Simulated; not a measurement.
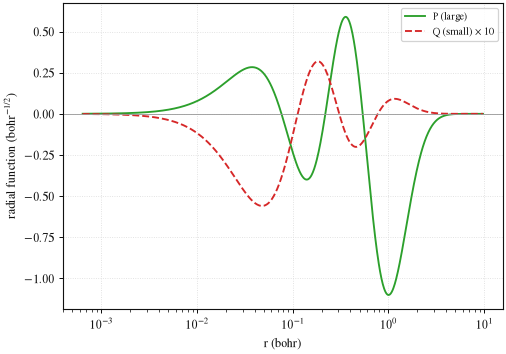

The neutral platinum atom; electrons: [Xe] 4f14 5d9 6s1 (5d3/2: 4, 5d5/2: 5). Method: Dirac Kohn-Sham, LDA (Slater exchange, Perdew-Wang correlation), spin-unpolarised, spherical densities, point nucleus; computed with the in-house radial solver.

```
Z 78
configuration [Xe] 4f14 5d9 6s1
relativity Dirac
functional lda,pw
spin unpolarised
j_filling energy
nucleus point
c 137.035999084
```

The plot shows the large and small radial components of one occupied spinor.

Which spinor (n, l, j) is it?

Answer. It is 5p3/2. The spinor has κ = −2: the large component has l = 1 and 3 radial nodes (r = 0.0764, 0.219 and 0.538 bohr), the small one has l = 2. The small component carries 0.040 % of the norm; ⟨r⟩ = 1.14 bohr and the eigenvalue is −52.1 eV. The nodes of P give n − l − 1 and its extent picks the shell; Q has as many nodes as P for κ < 0 and one more for κ > 0.

Cost: the run behind this took 0.17 s of wall time on one thread (processor not recorded).
